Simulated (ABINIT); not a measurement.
# Beyond one shot: BeTe (F-43m)

Aim: iterate the self-energy on BeTe (F-43m) and follow the gap from cycle to cycle.

Main program and level: ABINIT 10.8.3; PBE and many-body steps on it, plane waves.

**The experiments to reproduce.**

- Gap 2.8 eV: absolute (indirect, Gamma to X) gap, second literature value; film (quoted from earlier experiment) (quoted in “The band structure of BeTe - a combined experimental and theoretical study”, 1997, arxiv:cond-mat/9712266).

- Gap 2.7 eV: absolute (indirect, Gamma to X) gap; bulk crystal (quoted from earlier experiment) (quoted in “The band structure of BeTe - a combined experimental and theoretical study”, 1997, arxiv:cond-mat/9712266).

## Step 1: The starting structure

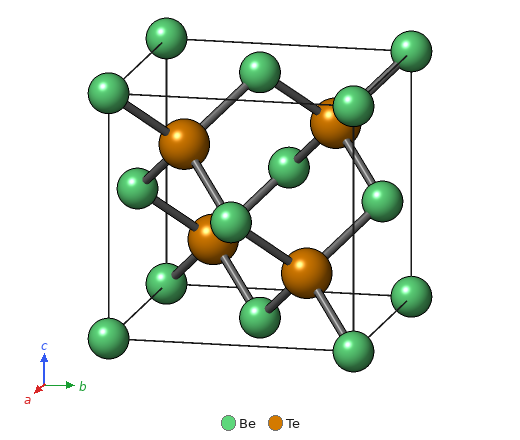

The cell as given, slightly off an axis (beryllium green, tellurium orange). This picture shows the conventional cell, with its axes. Bonds to atoms that aren't drawn are left out. Some periodic images of atoms are drawn too.

The cell and positions are those that the Materials Project relaxed with its own functionals (PBE, PBE+U or r2SCAN), kept fixed. Spin-orbit coupling is left out unless a step names it.

## Step 2: Empty states on the mesh, 4×4×4 mesh, 136 bands

This step: ABINIT 10.8.3; DFT, PBE, plane waves, norm-conserving pseudopotentials.

The sums over transitions need many empty states on a uniform mesh; this step solves for them.

Contents of run.abi:

```
acell 3*1.0 Angstrom
rprim 
  -0.000000000000 2.831458787600 2.831458787600
  2.831458787600 0.000000000000 2.831458787600
  2.831458787600 2.831458787600 0.000000000000
ntypat 2
znucl 4 52
natom 2
typat 1 2
xred 
  0.000000000000 0.000000000000 0.000000000000
  0.750000000000 0.750000000000 0.750000000000
pp_dirpath "pseudos"
pseudos "Be.upf, Te.upf"
ecut 38
ngkpt 4 4 4
nshiftk 1
shiftk 0 0 0
kptopt 1
chksymbreak 0
irdden 1
istwfk *1
nband 136
prtvol 0
optdriver 6
gwr_task "HDIAGO"
paral_kgb 0
occopt 1
indata_prefix "in"
outdata_prefix "out"
tmpdata_prefix "tmp"
```

Run with:

```bash
OMP_NUM_THREADS=1 mpirun -n 8 abinit run.abi > log
```

What it wrote:

```text
.Version 10.8.3 of ABINIT. v10.8.2 released Aug 2026.

 Symmetries : space group F-4 3 m (#216); Bravais cF (face-center cubic)
[... echo of the input left out ...]
== DATASET  1 ==================================================================
-   mpi_nproc: 8, omp_nthreads: 1 (-1 if OMP is not activated)

--- !DatasetInfo
iteration_state: {dtset: 1, }
dimensions: {natom: 2, nkpt: 8, mband: 136, nsppol: 1, nspinor: 1, nspden: 1, mpw: 3479, }
cutoff_energies: {ecut:  38.0, pawecutdg:  -1.0, }
[...]
Indirect band gap semiconductor
 Fundamental gap:     2.028 (eV)
   VBM:     3.976 (eV) at k: [ 0.0000E+00,  0.0000E+00,  0.0000E+00]
   CBM:     6.004 (eV) at k: [ 5.0000E-01,  5.0000E-01,  0.0000E+00]
 Direct gap:         3.658 (eV) at k: [ 0.0000E+00,  0.0000E+00,  0.0000E+00]

== END DATASET(S) ==============================================================
================================================================================

 -outvars: echo values of variables after computation  --------
           etotal      0.0000000000E+00
            nband         136
             nkpt           8
          spgroup         216
 [... the other variables as echoed above ...]

 Calculation completed.
```

The job ended after 29 s (8 MPI ranks of Arm Neoverse V2, shared host; peak memory 5.5 GiB; 3.8 min of CPU time).

This step gave:

```yaml
gap: 2.028 eV
k_of_the_valence_top: 0, 0, 0
k_of_the_conduction_bottom: 0.5, 0.5, 0
least_direct_gap: 3.658 eV
k_points_computed: 8
lowest_point_of_the_top_converged_band_above_the_valence_top: 97.8403 eV
```

On this mesh the gap is 2.028 eV.

The density comes from a self-consistent run that is not shown.

## Step 3: Screening, 4×4×4 mesh, 128 bands, screening to 163.3 eV

The RPA dielectric matrix is built and inverted for each q.

This step: RPA screening on PBE, plane waves, norm-conserving pseudopotentials.

run.abi, as its differences from that of step 2:

```diff
@@ -20,10 +20,11 @@
 chksymbreak 0
-irdden 1
 istwfk *1
-nband 136
-prtvol 0
-optdriver 6
-gwr_task "HDIAGO"
-paral_kgb 0
 occopt 1
+irdwfk 1
+optdriver 3
+nband 128
+ecuteps 6
+inclvkb 2
+awtr 1
+symchi 1
 indata_prefix "in"
```

What it wrote:

```text
.Version 10.8.3 of ABINIT. v10.8.2 released Aug 2026.

 Symmetries : space group F-4 3 m (#216); Bravais cF (face-center cubic)
[... echo of the input left out ...]
== DATASET  1 ==================================================================
-   mpi_nproc: 8, omp_nthreads: 1 (-1 if OMP is not activated)

--- !DatasetInfo
iteration_state: {dtset: 1, }
dimensions: {natom: 2, nkpt: 8, mband: 128, nsppol: 1, nspinor: 1, nspden: 1, mpw: 3479, }
cutoff_energies: {ecut:  38.0, pawecutdg:  -1.0, }
electrons: {nelect:   2.00000000E+01, charge:   0.00000000E+00, occopt:   1.00000000E+00, tsmear:   1.00000000E-02, }

 SCREENING: Calculation of the susceptibility and dielectric matrices

 Based on a program developped by R.W. Godby, V. Olevano, G. Onida, and L. Reining.
 Incorporated in ABINIT by V. Olevano, G.-M. Rignanese, and M. Torrent.
.Using double precision arithmetic ; gwpc =  8

[... cell and pseudopotentials left out ...]
--------------------------------------------------------------------------------

 ==== K-mesh for the wavefunctions ====
 Number of points in the irreducible wedge :     8
[... list of points left out ...]
 Together with 24 symmetry operations and time-reversal symmetry
 yields    64 points in the full Brillouin Zone.

 ==== Q-mesh for the screening function ====
 Number of points in the irreducible wedge :     8
[... list of points left out ...]
 Together with 24 symmetry operations and time-reversal symmetry
 yields    64 points in the full Brillouin Zone.

 setmesh: FFT mesh size selected  =    30x   30x   30
          total number of points  =        27000

 vcoul_init : cutoff-mode = AUXILIARY_FUNCTION
 q-points for optical limit:   1
     1)      0.000010    0.000020    0.000030

- screening: taking advantage of time-reversal symmetry
- Maximum band index for partially occupied states nbvw = 10
- Remaining bands to be divided among processors   nbcw = 118
- Number of bands treated by each node ~14

 Number of electrons calculated from density =   20.0000; Expected =   20.0000
 average of density, n =  0.065279
 r_s =    1.5407
 omega_plasma =   24.6457 [eV]

 calculating chi0 at frequencies [eV] :
  1    0.000000E+00    0.000000E+00
  2    0.000000E+00    2.464574E+01

--------------------------------------------------------------------------------
  q-point number  1        q = ( 0.000000, 0.000000, 0.000000) [r.l.u.]
--------------------------------------------------------------------------------
[... chi0 elements left out ...]
 For q-point:  0.000010 0.000020 0.000030
  dielectric constant =   8.9812
  dielectric constant without local fields =  10.2609

  Average fulfillment of the sum rule on Im[epsilon] for q-point    1 :     92.00  [%]
[... wings left out ...]
  q-point number  2        q = ( 0.250000, 0.000000, 0.000000) [r.l.u.]
--------------------------------------------------------------------------------
[... chi0 elements left out ...]
  Average fulfillment of the sum rule on Im[epsilon] for q-point    2 :    113.12  [%]

 [... 6 further q-points ...]
```

It took 12 s on 8 MPI ranks; peak memory 1.4 GiB; 99 s of CPU time.

This step gave:

```yaml
eps_infinity_with_local_fields_on_this_mesh_along_the_program_s_q_direction: 8.981
the_same_without_local_fields: 10.26
plasma_frequency: 24.65 eV
plane_waves_in_the_screening_matrix: 181
```

Local fields lower ε∞ by 12 %. On a Γ-centred mesh this coarse the value itself is usually too large, while a short band sum pulls it down.

## Step 4: G0W0

The self-energy is evaluated for the states that the input lists, and the levels follow from it, in one-shot runs by the linearised quasiparticle equation.

This step: G0W0 on PBE, plane waves, norm-conserving pseudopotentials.

run.abi, as its differences from that of step 3:

```diff
@@ -23,8 +23,17 @@
 irdwfk 1
-optdriver 3
+optdriver 4
 nband 128
+gwcalctyp 0
+ecutsigx 38
+symsigma 1
+nkptgw 2
+kptgw 
+  0.0000000000 0.0000000000 0.0000000000
+  0.5000000000 0.5000000000 0.0000000000
+bdgw 
+  8 13
+  9 12
 ecuteps 6
-inclvkb 2
-awtr 1
-symchi 1
+irdscr 1
+ppmodel 1
 indata_prefix "in"
```

What it wrote:

```text
.Version 10.8.3 of ABINIT. v10.8.2 released Aug 2026.

 Symmetries : space group F-4 3 m (#216); Bravais cF (face-center cubic)
[... echo of the input left out ...]
== DATASET  1 ==================================================================
-   mpi_nproc: 8, omp_nthreads: 1 (-1 if OMP is not activated)

--- !DatasetInfo
iteration_state: {dtset: 1, }
dimensions: {natom: 2, nkpt: 8, mband: 128, nsppol: 1, nspinor: 1, nspden: 1, mpw: 3479, }
cutoff_energies: {ecut:  38.0, pawecutdg:  -1.0, }
electrons: {nelect:   2.00000000E+01, charge:   0.00000000E+00, occopt:   1.00000000E+00, tsmear:   1.00000000E-02, }

 SIGMA: Calculation of the GW corrections

 Based on a program developped by R.W. Godby, V. Olevano, G. Onida, and L. Reining.
 Incorporated in ABINIT by V. Olevano, G.-M. Rignanese, and M. Torrent.
.Using double precision arithmetic ; gwpc =  8

[... cell and pseudopotentials left out ...]
--------------------------------------------------------------------------------

 ==== K-mesh for the wavefunctions ====
 Number of points in the irreducible wedge :     8
[... list of points left out ...]
 Together with 24 symmetry operations and time-reversal symmetry
 yields    64 points in the full Brillouin Zone.

 ==== Q-mesh for screening function ====
 Number of points in the irreducible wedge :     8
[... list of points left out ...]
 Together with 24 symmetry operations and time-reversal symmetry
 yields    64 points in the full Brillouin Zone.

 vcoul_init : cutoff-mode = AUXILIARY_FUNCTION
 q-points for optical limit:   1
     1)      0.000010    0.000020    0.000030
 setmesh: FFT mesh size selected  =    45x   45x   45
          total number of points  =        91125

 Number of electrons calculated from density =   20.0000; Expected =   20.0000
 average of density, n =  0.065279
 r_s =    1.5407
 omega_plasma =   24.6457 [eV]

 === KS Band Gaps ===
  >>>> For spin  1
   Minimum direct gap =   3.6577 [eV], located at k-point      :   0.0000  0.0000  0.0000
   Fundamental gap    =   2.0277 [eV], Top of valence bands at :   0.0000  0.0000  0.0000
                                       Bottom of conduction at :   0.5000  0.5000  0.0000
 SIGMA fundamental parameters:
 PLASMON POLE MODEL  1
 number of plane-waves for SigmaX                 3479
 number of plane-waves for SigmaC and W            181
 number of plane-waves for wavefunctions          3479
 number of bands                                   128
 number of independent spin polarizations            1
 number of spinorial components                      1
 number of k-points in IBZ                           8
 number of q-points in IBZ                           8
 number of symmetry operations                      24
 number of k-points in BZ                           64
 number of q-points in BZ                           64
 number of frequencies for dSigma/dE                 9
 frequency step for dSigma/dE [eV]                0.25
 number of omega for Sigma on real axis              0
 max omega for Sigma on real axis  [eV]           0.00
 zcut for avoiding poles [eV]                     0.10

 EPSILON^-1 parameters (SCR file):
 dimension of the eps^-1 matrix on file            181
 dimension of the eps^-1 matrix used               181
 number of plane-waves for wavefunctions          3479
 number of bands                                   128
 number of q-points in IBZ                           8
 number of frequencies                               2
 number of real frequencies                          1
 number of imag frequencies                          1

 matrix elements of self-energy operator (all in [eV])

 Perturbative Calculation

--- !SelfEnergy_ee
iteration_state: {dtset: 1, }
kpoint     : [   0.000,    0.000,    0.000, ]
spin       : 1
KS_gap     :    3.658
QP_gap     :    5.269
Delta_QP_KS:    1.611
data: !SigmaeeData |
     Band     E0 <VxcDFT>   SigX SigC(E0)      Z dSigC/dE  Sig(E)    E-E0       E
        8   3.976 -12.500 -15.274   1.254   0.801  -0.248 -13.717  -1.217   2.759
        9   3.976 -12.500 -15.274   1.254   0.801  -0.248 -13.717  -1.217   2.759
       10   3.976 -12.500 -15.274   1.254   0.801  -0.248 -13.717  -1.217   2.759
       11   7.634 -10.184  -5.535  -4.156   0.800  -0.250  -9.790   0.394   8.028
       12   7.634 -10.184  -5.535  -4.156   0.800  -0.250  -9.790   0.394   8.028
       13   7.634 -10.184  -5.535  -4.156   0.800  -0.250  -9.790   0.394   8.028

--- !SelfEnergy_ee
iteration_state: {dtset: 1, }
kpoint     : [   0.500,    0.500,    0.000, ]
spin       : 1
KS_gap     :    4.602
QP_gap     :    5.945
Delta_QP_KS:    1.343
data: !SigmaeeData |
     Band     E0 <VxcDFT>   SigX SigC(E0)      Z dSigC/dE  Sig(E)    E-E0       E
        9   1.402 -11.287 -14.730   1.884   0.786  -0.272 -12.513  -1.226   0.175
       10   1.402 -11.287 -14.730   1.884   0.786  -0.272 -12.513  -1.226   0.175
       11   6.004  -8.738  -4.785  -3.809   0.814  -0.228  -8.620   0.117   6.121
       12   6.690  -9.543  -5.374  -3.846   0.809  -0.237  -9.282   0.261   6.951

== END DATASET(S) ==============================================================
================================================================================

 -outvars: echo values of variables after computation  --------
           etotal      0.0000000000E+00
            nband         128
             nkpt           8
          spgroup         216
 [... the other variables as echoed above ...]

 Calculation completed.
```

Run time: 4.6 s. Hardware: 8 MPI ranks; peak memory 1.2 GiB; 36 s of CPU time.

Numbers from this step:

- G0W0 gap on the points computed: 3.362 eV
- starting gap on the mesh: 2.028 eV
- k of the valence top: 0, 0, 0
- k of the conduction bottom: 0.5, 0.5, 0
- Z at the valence top: 0.801
- Z at the conduction bottom: 0.814
- least direct G0W0 gap on the computed points: 5.269 eV

The gap on the mesh goes from 2.03 eV to 3.36 eV, a correction of +1.33 eV.

## Step 5: evGW0, cycle 1

This step: evGW0 on PBE, plane waves, norm-conserving pseudopotentials.

run.abi, as its differences from that of step 4:

```diff
@@ -25,12 +25,24 @@
 nband 128
-gwcalctyp 0
+gwcalctyp 10
 ecutsigx 38
 symsigma 1
-nkptgw 2
+nkptgw 8
 kptgw 
   0.0000000000 0.0000000000 0.0000000000
+  0.2500000000 0.0000000000 0.0000000000
+  0.5000000000 0.0000000000 0.0000000000
+  0.2500000000 0.2500000000 0.0000000000
+  0.5000000000 0.2500000000 0.0000000000
+  -0.2500000000 0.2500000000 0.0000000000
   0.5000000000 0.5000000000 0.0000000000
+  -0.2500000000 0.5000000000 0.2500000000
 bdgw 
-  8 13
-  9 12
+  1 14
+  1 14
+  1 14
+  1 14
+  1 14
+  1 14
+  1 14
+  1 14
 ecuteps 6
```

What it wrote:

```text
.Version 10.8.3 of ABINIT. v10.8.2 released Aug 2026.

 Symmetries : space group F-4 3 m (#216); Bravais cF (face-center cubic)
[... echo of the input left out ...]
== DATASET  1 ==================================================================
-   mpi_nproc: 8, omp_nthreads: 1 (-1 if OMP is not activated)

--- !DatasetInfo
iteration_state: {dtset: 1, }
dimensions: {natom: 2, nkpt: 8, mband: 128, nsppol: 1, nspinor: 1, nspden: 1, mpw: 3479, }
cutoff_energies: {ecut:  38.0, pawecutdg:  -1.0, }
electrons: {nelect:   2.00000000E+01, charge:   0.00000000E+00, occopt:   1.00000000E+00, tsmear:   1.00000000E-02, }

 SIGMA: Calculation of the GW corrections

 Based on a program developped by R.W. Godby, V. Olevano, G. Onida, and L. Reining.
 Incorporated in ABINIT by V. Olevano, G.-M. Rignanese, and M. Torrent.
.Using double precision arithmetic ; gwpc =  8

[... cell and pseudopotentials left out ...]
--------------------------------------------------------------------------------

 ==== K-mesh for the wavefunctions ====
 Number of points in the irreducible wedge :     8
[... list of points left out ...]
 Together with 24 symmetry operations and time-reversal symmetry
 yields    64 points in the full Brillouin Zone.

 ==== Q-mesh for screening function ====
 Number of points in the irreducible wedge :     8
[... list of points left out ...]
 Together with 24 symmetry operations and time-reversal symmetry
 yields    64 points in the full Brillouin Zone.

 vcoul_init : cutoff-mode = AUXILIARY_FUNCTION
 q-points for optical limit:   1
     1)      0.000010    0.000020    0.000030
 setmesh: FFT mesh size selected  =    45x   45x   45
          total number of points  =        91125

 Number of electrons calculated from density =   20.0000; Expected =   20.0000
[...]
QP_gap     :    5.945
Delta_QP_KS:    1.343
data: !SigmaeeData |
     Band     E_DFT   <VxcDFT>   E(N-1)  <Hhartree>   SigX  SigC[E(N-1)]    Z     dSigC/dE  Sig[E(N)]  DeltaE  E(N)_pert E(N)_diago
[...]
--- !SelfEnergy_ee
iteration_state: {dtset: 1, }
kpoint     : [  -0.250,    0.500,    0.250, ]
spin       : 1
KS_gap     :    8.419
QP_gap     :    9.541
Delta_QP_KS:    1.122
data: !SigmaeeData |
     Band     E_DFT   <VxcDFT>   E(N-1)  <Hhartree>   SigX  SigC[E(N-1)]    Z     dSigC/dE  Sig[E(N)]  DeltaE  E(N)_pert E(N)_diago
[...]
13     9.594    -9.394     9.594    18.988    -4.359    -4.562     0.800    -0.249    -9.015     0.379     9.973    10.067
       14    10.143   -11.366    10.143    21.509    -6.362    -4.624     0.786    -0.272   -11.067     0.299    10.442    10.523

 New Fermi energy :        1.580989E-01 Ha ,    4.302089E+00 eV
 New Exchange energy :    -1.002373E+01 Ha ,   -2.727595E+02 eV

 === QP Band Gaps ===
  >>>> For spin  1
   Minimum direct gap =   5.4986 [eV], located at k-point      :   0.0000  0.0000  0.0000
   Fundamental gap    =   3.6911 [eV], Top of valence bands at :   0.0000  0.0000  0.0000
                                       Bottom of conduction at :   0.5000  0.5000  0.0000

 writing QP data on file : out_QPS

 Convergence of QP corrections
 >>>>> For spin  1 <<<<<
.  kptgw no:  1; Maximum DeltaE = (  -6.689   0.000) for band index:  1
.  kptgw no:  2; Maximum DeltaE = (  -6.685   0.000) for band index:  1
.  kptgw no:  3; Maximum DeltaE = (  -6.685  -0.000) for band index:  1
[...]
.  kptgw no:  7; Maximum DeltaE = (  -6.688  -0.000) for band index:  1
.  kptgw no:  8; Maximum DeltaE = (  -6.689  -0.000) for band index:  1

== END DATASET(S) ==============================================================
================================================================================

 -outvars: echo values of variables after computation  --------
           etotal      0.0000000000E+00
            nband         128
             nkpt           8
          spgroup         216
 [... the other variables as echoed above ...]

 Calculation completed.
```

It took 57 s on 8 MPI ranks; peak memory 2.5 GiB.

This step gave:

- quasiparticle gap on the mesh: 3.691 eV
- gap of the density functional on the mesh: 2.028 eV
- k of the valence top: 0, 0, 0
- k of the conduction bottom: 0.5, 0.5, 0
- Z at the valence top: 0.801
- Z at the conduction bottom: 0.814
- least direct quasiparticle gap on the computed points: 5.498 eV

Against G0W0 in ABINIT (4×4×4 mesh, 128 bands, screening to 163.3 eV, Godby-Needs plasmon pole), the gap moves by +0.329 eV. This first cycle still uses the starting levels; it takes the full correction, at all points of the mesh, and its linearised value is 3.362 eV.

## Step 6: evGW0, cycle 2

The corrected levels of the last cycle go back in.

run.abi, as its differences from that of step 5:

```diff
@@ -50,2 +50,3 @@
 ppmodel 1
+irdqps 1
 indata_prefix "in"
```

What it wrote:

```text
.Version 10.8.3 of ABINIT. v10.8.2 released Aug 2026.

 Symmetries : space group F-4 3 m (#216); Bravais cF (face-center cubic)
[... echo of the input left out ...]
== DATASET  1 ==================================================================
-   mpi_nproc: 8, omp_nthreads: 1 (-1 if OMP is not activated)

--- !DatasetInfo
iteration_state: {dtset: 1, }
dimensions: {natom: 2, nkpt: 8, mband: 128, nsppol: 1, nspinor: 1, nspden: 1, mpw: 3479, }
cutoff_energies: {ecut:  38.0, pawecutdg:  -1.0, }
[...]
.  kptgw no:  3; Maximum DeltaE = (   0.293   0.165) for band index:  2
[...]
.  kptgw no:  7; Maximum DeltaE = (  -0.001   0.351) for band index:  4
.  kptgw no:  8; Maximum DeltaE = (   0.220   0.252) for band index:  6

== END DATASET(S) ==============================================================
================================================================================

 -outvars: echo values of variables after computation  --------
           etotal      0.0000000000E+00
            nband         128
             nkpt           8
          spgroup         216
 [... the other variables as echoed above ...]

 Calculation completed.
```

Elapsed: 58 s, on 8 MPI ranks; peak memory 2.5 GiB.

This step gave:

```
quasiparticle gap on the mesh                         : 3.524 eV
gap of the density functional on the mesh             : 2.028 eV
k of the valence top                                  : 0, 0, 0
k of the conduction bottom                            : 0.5, 0.5, 0
least direct quasiparticle gap on the computed points : 5.317 eV
```

Against the cycle before, the gap moves by −0.167 eV.

(Part 1 of 3 ends here.)

[Paths, hosts, dates, memory and timing lines, banners, echoed tables and standing remarks are left out of the program output.]

[Logs are printed without paths, hosts, clocks, repeated set-up lines and the standing remarks that a program may print on its own settings, such as how far it seeks lower states.]

[Runs of the session that timed out or met a known fault of the program may be left out.]

[Hosts, paths, dates, database ids (printed as entryN), source tags and the programs' standing remarks are cut or masked in the printed files.]

[G0W0 gaps are taken among the corrected bands and points alone; a level outside them can change the order at an edge.]

[Where the unnamed code stands beside ABINIT at settings called matched, ABINIT's density can come from a denser mesh and the files from another edition; pairs whose starting gaps differed by over 0.03 eV were left out, so agreement reads better than it is.]
